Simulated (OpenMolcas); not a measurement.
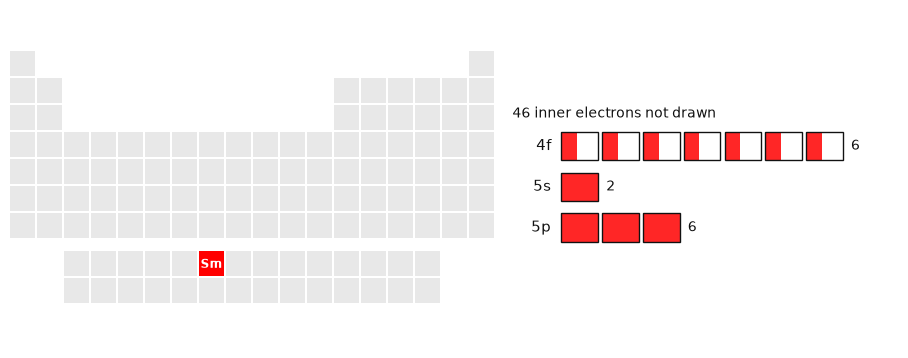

Left, the place of samarium in the periodic table; right, the outer shells of the leading configuration of the lowest level: a box for each of the 2l + 1 orbitals, shaded by the share of the shell that is filled, with the electron count at the right.

# Multiconfigurational calculation: Sm²⁺ (part 1 of 2)

- system: Sm²⁺, among 8 point charges of −2 e at 2.55 Å, cube (Oh), whose field is part of the energies.
- method: state-averaged CASSCF, active space 6 electrons in the shell 4f, basis ANO-RCC-VDZP, DKH2 scalar Hamiltonian, spin-orbit coupling by RASSI with atomic mean-field integrals (OpenMolcas)

Input:
```
&GATEWAY
Coord
1

Sm 0.0 0.0 0.0
Basis=ANO-RCC-VDZP
Group=XYZ
NoMove
AngMom=0.0 0.0 0.0
AMFI
XField
4 Angstrom 0
1.472243 1.472243 1.472243 -2.000000
1.472243 1.472243 -1.472243 -2.000000
1.472243 -1.472243 1.472243 -2.000000
1.472243 -1.472243 -1.472243 -2.000000
&SEWARD
&RASSCF
FileOrb=start.orb
Symmetry=1
Spin=7
nActEl=6 0 0
Inactive=15 12
Ras2=0 7
CIRoot=7 7 1
SDav=7
CIMx=300
Iter=120 100
PrWF=0.3
OrbListing=Nothing
MaxOrb=0
>>> COPY $Project.JobIph JOB001
&RASSCF
FileOrb=start.orb
Symmetry=1
Spin=5
nActEl=6 0 0
Inactive=15 12
Ras2=0 7
CIRoot=140 140 1
SDav=140
CIMx=300
Iter=120 100
PrWF=0.3
OrbListing=Nothing
MaxOrb=0
CIOnly
>>> COPY $Project.JobIph JOB002
&RASSCF
FileOrb=start.orb
Symmetry=1
Spin=3
nActEl=6 0 0
Inactive=15 12
Ras2=0 7
CIRoot=162 162 1
SDav=588
CIMx=300
Iter=120 100
PrWF=0.3
OrbListing=Nothing
MaxOrb=0
CIOnly
>>> COPY $Project.JobIph JOB003
&RASSCF
FileOrb=start.orb
Symmetry=1
Spin=1
nActEl=6 0 0
Inactive=15 12
Ras2=0 7
CIRoot=162 162 1
SDav=490
CIMx=300
Iter=120 100
PrWF=0.3
OrbListing=Nothing
MaxOrb=0
CIOnly
>>> COPY $Project.JobIph JOB004
&RASSI
NrOfJobIphs=3 7 86 75
1 2 3 4 5 6 7
1 2 3 4 5 6 7 8 9 10 11 12 13 14 15 16 17 18 19 20 21 22 23 24 25 26 27
28 29 30 31 32 33 34 35 36 37 38 39 40 41 42 43 44 45 46 47 48 49 50 51
52 53 54 55 56 57 58 59 60 61 62 63 64 65 66 67 68 69 70 71 72 73 74 75
76 77 78 79 80 81 82 83 84 85 86
1 2 3 4 5 6 7 8 9 10 11 12 13 14 15 16 17 18 19 20 21 22 23 24 25 26 27
28 29 30 31 32 33 34 35 36 37 38 39 40 41 42 43 44 45 46 47 48 49 50 51
52 53 54 55 56 57 58 59 60 61 62 63 64 65 66 67 68 69 70 71 72 73 74 75
IphNames
JOB001
JOB002
JOB003
EJob
SpinOrbit
DIPRint=1.0
SOCoupling=1000.0
Subsets=2
Property=9
'ANGMOM' 1 'ANGMOM' 2 'ANGMOM' 3 'MLTPL  1' 1 'MLTPL  1' 2 'MLTPL  1' 3
'AMFI' 1 'AMFI' 2 'AMFI' 3
SOProperty=3
'ANGMOM' 1 'ANGMOM' 2 'ANGMOM' 3
```

The file start.orb holds starting orbitals from an earlier step. A driver script formed the levels outside the program, from RASSI's spin-orbit matrix and the active-space energies, averaged over the components of each term or state.

Run as:
```bash
OMP_NUM_THREADS=1 MOLCAS_MEM=2252 MOLCAS_PROJECT=a pymolcas a.inp > a.log  # once for each step of the input, in one work folder
```

Output (extracts):
```
--- SEWARD ---
Basis set label: SM.ANO-RCC...7S6P4D2F1G.

      Electronic valence basis set:
      ------------------
      Associated Effective Charge  62.000000 au
      Associated Actual Charge     62.000000 au
      Nuclear Model: Point charge

      Shell  nPrim  nBasis  Cartesian Spherical Contaminant
         s      25       7        X
         p      22       6        X
         d      15       4                 X
         f      11       2                 X
         g       4       1                 X
                  Relativistic Douglas-Kroll-Hess integrals:
                    - DKH order of Hamiltonian: 2
                    - DKH order of Properties : 0
                  Atomic mean-field integrals
--- RASSCF ---
Wave function specifications:
      -----------------------------

      Number of closed shell electrons          54
      Number of electrons in active shells       6
      Max number of holes in RAS1 space          0
      Max nr of electrons in RAS3 space          0
      Number of inactive orbitals               27
      Number of active orbitals                  7
      Number of secondary orbitals              34
      Spin quantum number                      3.0
      State symmetry                             1
Orbital specifications:
      -----------------------

      Symmetry species                           1   2
                                                ag  au
      Frozen orbitals                            0   0
      Inactive orbitals                         15  12
      Active orbitals                            0   7
      RAS1 orbitals                              0   0
      RAS2 orbitals                              0   7
      RAS3 orbitals                              0   0
      Secondary orbitals                        21  13
      Deleted orbitals                           0   0
      Number of basis functions                 36  32
      Number of CSFs                             7
      Number of root(s) required                 7
      Iter CI   SX   CI       RASSCF       Energy    max ROT     max BLB   max BLB  Level Ln srch  Step   QN
          iter iter root      energy       change     param      element    value   shift minimum  type update
 Nr of preliminary CI iterations:   1
      Total energies have been shifted. Add               -10000.00 au
        1   1    9    0  -424.51378790    0.00E+00  -2.50E-02   14  27 1  5.51E-02*  0.67   0.00    SX    NO
        2   1    8    0  -424.51973511   -5.95E-03* -1.43E-02    8  24 2  3.63E-02*  0.57   0.00    SX    NO
        3   1    9    0  -424.52141599   -1.68E-03* -8.76E-03   10  23 1  2.00E-02*  0.63   0.00    SX    NO
        4   1    8    0  -424.52204001   -6.24E-04* -5.07E-03   14  27 1 -1.30E-02*  0.60   0.00    SX    NO
        5   1    8    0  -424.52225560   -2.16E-04* -1.96E-03   10  23 1  7.69E-03*  0.62   0.63    QN   YES
        6   1    7    0  -424.52238218   -1.27E-04*  1.44E-03   10  20 2  5.87E-04*  0.61   1.06    QN   YES
        7   1    7    0  -424.52238642   -4.23E-06*  1.15E-03   12  22 2  3.88E-04*  0.61   1.80    LS   YES
        8   1    7    0  -424.52238747   -1.05E-06*  2.85E-04   12  25 1 -3.89E-04*  0.61   1.00    QN   YES
        9   1    6    0  -424.52238784   -3.75E-07* -7.27E-05   15  17 1 -6.31E-05   0.61   1.17    QN   YES
       10   1    6    0  -424.52238785   -1.18E-08*  1.44E-05   12  29 2  1.25E-05   0.61   1.10    QN   YES
       11   1    5    0  -424.52238785   -6.49E-10   5.33E-06   12  22 2 -5.71E-06   0.61   1.57    QN   YES
      Convergence after 11 iterations
       12   1    5    0  -424.52238785   -1.35E-10   5.33E-06   12  29 2 -1.06E-06   0.61   1.57    QN   YES
      Natural orbitals and occupation numbers for root  1
      sym 2:   1.000000  -0.000000   1.000000   1.000000   1.000000   1.000000   1.000000
      Natural orbitals and occupation numbers for root  2
      sym 2:   1.000000   1.000000   1.000000   1.000000   1.000000  -0.000000   1.000000
      Natural orbitals and occupation numbers for root  3
      sym 2:   1.000000   1.000000   0.000000   1.000000   1.000000   1.000000   1.000000
::    RASSCF root number  1 Total energy: -10424.52526124
::    RASSCF root number  2 Total energy: -10424.52246804
::    RASSCF root number  3 Total energy: -10424.52246804
::    RASSCF root number  4 Total energy: -10424.52246804
::    RASSCF root number  5 Total energy: -10424.52134987
::    RASSCF root number  6 Total energy: -10424.52134987
::    RASSCF root number  7 Total energy: -10424.52134987
--- RASSCF ---
Wave function specifications:
      -----------------------------

      Number of closed shell electrons          54
      Number of electrons in active shells       6
      Max number of holes in RAS1 space          0
      Max nr of electrons in RAS3 space          0
      Number of inactive orbitals               27
      Number of active orbitals                  7
      Number of secondary orbitals              34
      Spin quantum number                      2.0
      State symmetry                             1
Orbital specifications:
      -----------------------

      Symmetry species                           1   2
                                                ag  au
      Frozen orbitals                            0   0
      Inactive orbitals                         15  12
      Active orbitals                            0   7
      RAS1 orbitals                              0   0
      RAS2 orbitals                              0   7
      RAS3 orbitals                              0   0
      Secondary orbitals                        21  13
      Deleted orbitals                           0   0
      Number of basis functions                 36  32
      Number of CSFs                           140
      Number of root(s) required               140
      Iter CI   SX   CI       RASSCF       Energy    max ROT     max BLB   max BLB  Level Ln srch  Step   QN
          iter iter root      energy       change     param      element    value   shift minimum  type update
 Nr of preliminary CI iterations:   1
        1   1    0    0-10424.32247422    0.00E+00   0.00E+00   17  30 2 -1.63E-02*  0.00   0.00    SX    NO
      Natural orbitals and occupation numbers for root  1
      sym 2:   0.820846   0.775573   0.953584   0.953500   0.838033   0.822414   0.836050
      Natural orbitals and occupation numbers for root  2
      sym 2:   0.918501   0.775573   0.790020   0.790230   0.880571   0.916807   0.928297
      Natural orbitals and occupation numbers for root  3
      sym 2:   0.792215   0.819924   0.920632   0.927221   0.919173   0.836756   0.784079
::    RASSCF root number  1 Total energy: -10424.42439782
::    RASSCF root number  2 Total energy: -10424.42439782
::    RASSCF root number  3 Total energy: -10424.42365800
::    RASSCF root number  4 Total energy: -10424.42365800
::    RASSCF root number  5 Total energy: -10424.42365800
::    RASSCF root number  6 Total energy: -10424.41148247
::    RASSCF root number  7 Total energy: -10424.41145623
::    RASSCF root number  8 Total energy: -10424.41145623
::    RASSCF root number  9 Total energy: -10424.41145623
::    RASSCF root number 10 Total energy: -10424.41144258
::    RASSCF root number 11 Total energy: -10424.41144258
::    RASSCF root number 12 Total energy: -10424.40906153
::    RASSCF root number 13 Total energy: -10424.40906153
::    RASSCF root number 14 Total energy: -10424.40906153
::    RASSCF root number 15 Total energy: -10424.40868343
::    RASSCF root number 16 Total energy: -10424.40868343
::    RASSCF root number 17 Total energy: -10424.40868343
::    RASSCF root number 18 Total energy: -10424.40795202
::    RASSCF root number 19 Total energy: -10424.40795202
::    RASSCF root number 20 Total energy: -10424.40779154
::    RASSCF root number 21 Total energy: -10424.40779154
::    RASSCF root number 22 Total energy: -10424.40779154
::    RASSCF root number 23 Total energy: -10424.40529997
::    RASSCF root number 24 Total energy: -10424.40529997
::    RASSCF root number 25 Total energy: -10424.40529997
::    RASSCF root number 26 Total energy: -10424.40428122
::    RASSCF root number 27 Total energy: -10424.40428122
::    RASSCF root number 28 Total energy: -10424.40379389
::    RASSCF root number 29 Total energy: -10424.40379389
::    RASSCF root number 30 Total energy: -10424.40379389
--- RASSCF ---
Wave function specifications:
      -----------------------------

      Number of closed shell electrons          54
      Number of electrons in active shells       6
      Max number of holes in RAS1 space          0
      Max nr of electrons in RAS3 space          0
      Number of inactive orbitals               27
      Number of active orbitals                  7
      Number of secondary orbitals              34
      Spin quantum number                      1.0
      State symmetry                             1
Orbital specifications:
      -----------------------

      Symmetry species                           1   2
                                                ag  au
      Frozen orbitals                            0   0
      Inactive orbitals                         15  12
      Active orbitals                            0   7
      RAS1 orbitals                              0   0
      RAS2 orbitals                              0   7
      RAS3 orbitals                              0   0
      Secondary orbitals                        21  13
      Deleted orbitals                           0   0
      Number of basis functions                 36  32
      Number of CSFs                           588
      Number of root(s) required               162
      Iter CI   SX   CI       RASSCF       Energy    max ROT     max BLB   max BLB  Level Ln srch  Step   QN
          iter iter root      energy       change     param      element    value   shift minimum  type update
 Nr of preliminary CI iterations:   1
        1   1    0    0-10424.31626184    0.00E+00   0.00E+00   17  30 2 -1.73E-02*  0.00   0.00    SX    NO
      Natural orbitals and occupation numbers for root  1
      sym 2:   0.858194   0.776614   0.889497   0.856959   0.891577   0.890538   0.836621
      Natural orbitals and occupation numbers for root  2
      sym 2:   0.852490   0.776483   0.892599   0.841128   0.887377   0.890442   0.859481
      Natural orbitals and occupation numbers for root  3
      sym 2:   0.839931   0.776500   0.892706   0.853902   0.889270   0.888500   0.859191
::    RASSCF root number  1 Total energy: -10424.34065278
::    RASSCF root number  2 Total energy: -10424.34065278
::    RASSCF root number  3 Total energy: -10424.34065278
::    RASSCF root number  4 Total energy: -10424.33636478
::    RASSCF root number  5 Total energy: -10424.33636478
::    RASSCF root number  6 Total energy: -10424.33636478
::    RASSCF root number  7 Total energy: -10424.33624079
::    RASSCF root number  8 Total energy: -10424.33624079
::    RASSCF root number  9 Total energy: -10424.33613327
::    RASSCF root number 10 Total energy: -10424.33613327
::    RASSCF root number 11 Total energy: -10424.33613327
::    RASSCF root number 12 Total energy: -10424.33609679
::    RASSCF root number 13 Total energy: -10424.33609679
::    RASSCF root number 14 Total energy: -10424.33609679
::    RASSCF root number 15 Total energy: -10424.33600799
::    RASSCF root number 16 Total energy: -10424.33538257
::    RASSCF root number 17 Total energy: -10424.33538257
::    RASSCF root number 18 Total energy: -10424.33538257
::    RASSCF root number 19 Total energy: -10424.33532731
::    RASSCF root number 20 Total energy: -10424.33532731
::    RASSCF root number 21 Total energy: -10424.33466854
::    RASSCF root number 22 Total energy: -10424.33466854
::    RASSCF root number 23 Total energy: -10424.33466854
::    RASSCF root number 24 Total energy: -10424.33462253
::    RASSCF root number 25 Total energy: -10424.33462253
::    RASSCF root number 26 Total energy: -10424.33462253
::    RASSCF root number 27 Total energy: -10424.33246945
::    RASSCF root number 28 Total energy: -10424.33246945
::    RASSCF root number 29 Total energy: -10424.33246945
::    RASSCF root number 30 Total energy: -10424.33246745
--- RASSCF ---
Wave function specifications:
      -----------------------------

      Number of closed shell electrons          54
      Number of electrons in active shells       6
      Max number of holes in RAS1 space          0
      Max nr of electrons in RAS3 space          0
      Number of inactive orbitals               27
      Number of active orbitals                  7
      Number of secondary orbitals              34
      Spin quantum number                      0.0
      State symmetry                             1
Orbital specifications:
      -----------------------

      Symmetry species                           1   2
                                                ag  au
      Frozen orbitals                            0   0
      Inactive orbitals                         15  12
      Active orbitals                            0   7
      RAS1 orbitals                              0   0
      RAS2 orbitals                              0   7
      RAS3 orbitals                              0   0
      Secondary orbitals                        21  13
      Deleted orbitals                           0   0
      Number of basis functions                 36  32
      Number of CSFs                           490
      Number of root(s) required               162
      Iter CI   SX   CI       RASSCF       Energy    max ROT     max BLB   max BLB  Level Ln srch  Step   QN
          iter iter root      energy       change     param      element    value   shift minimum  type update
 Nr of preliminary CI iterations:   1
        1   1    0    0-10424.26916131    0.00E+00   0.00E+00   17  30 2 -2.12E-02*  0.00   0.00    SX    NO
      Natural orbitals and occupation numbers for root  1
      sym 2:   0.847113   0.781373   0.892430   0.847113   0.892430   0.892430   0.847113
      Natural orbitals and occupation numbers for root  2
      sym 2:   0.900103   0.392071   0.969206   0.900104   0.969206   0.969206   0.900103
      Natural orbitals and occupation numbers for root  3
      sym 2:   1.055628   0.286755   0.950547   0.974814   0.993747   1.000383   0.738125
::    RASSCF root number  1 Total energy: -10424.30295373
::    RASSCF root number  2 Total energy: -10424.30007678
::    RASSCF root number  3 Total energy: -10424.30006000
::    RASSCF root number  4 Total energy: -10424.30006000
::    RASSCF root number  5 Total energy: -10424.30006000
::    RASSCF root number  6 Total energy: -10424.30004405
::    RASSCF root number  7 Total energy: -10424.30004405
::    RASSCF root number  8 Total energy: -10424.30004405
::    RASSCF root number  9 Total energy: -10424.30002910
::    RASSCF root number 10 Total energy: -10424.29877015
::    RASSCF root number 11 Total energy: -10424.29877015
::    RASSCF root number 12 Total energy: -10424.29877015
::    RASSCF root number 13 Total energy: -10424.29870404
::    RASSCF root number 14 Total energy: -10424.29870404
::    RASSCF root number 15 Total energy: -10424.29849047
::    RASSCF root number 16 Total energy: -10424.29849047
::    RASSCF root number 17 Total energy: -10424.29849047
::    RASSCF root number 18 Total energy: -10424.29824278
::    RASSCF root number 19 Total energy: -10424.29824278
::    RASSCF root number 20 Total energy: -10424.29824278
::    RASSCF root number 21 Total energy: -10424.29775942
::    RASSCF root number 22 Total energy: -10424.29775942
::    RASSCF root number 23 Total energy: -10424.29774109
::    RASSCF root number 24 Total energy: -10424.29774109
::    RASSCF root number 25 Total energy: -10424.29774109
::    RASSCF root number 26 Total energy: -10424.29771165
::    RASSCF root number 27 Total energy: -10424.29434224
::    RASSCF root number 28 Total energy: -10424.29434224
::    RASSCF root number 29 Total energy: -10424.29432726
::    RASSCF root number 30 Total energy: -10424.29432726
```

(Continued in part 2.) Outcome of the run: converged.

The OpenMolcas run behind this took 1.7 min of wall time on one thread (processor not recorded).
